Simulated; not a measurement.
# EuBr₂ seen along its three axes

EuBr₂ (space group P4/n, No. 85), a = 11.631 Å and c = 7.216 Å. Cell and atoms were relaxed with PBE.

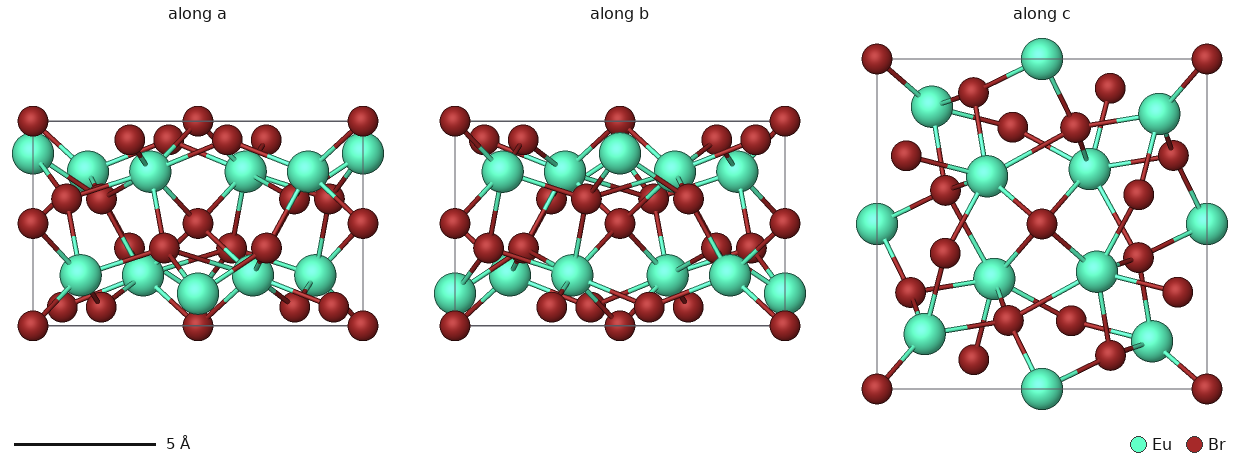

Down c the outline of the cell is a square, 11.63 Å on a side. The other two views show the cell's height c = 7.22 Å.

The structure is taken as given: this run doesn't tell whether it is the form that the compound takes at room conditions.

Measured cost: 8.7 min on 4 threads of Intel Xeon Platinum 8488C (Sapphire Rapids), shared host (cell relaxation, PBE, spin-polarised, EuBr2, 30 atoms, k-mesh 3×3×4, cutoff 420 eV).
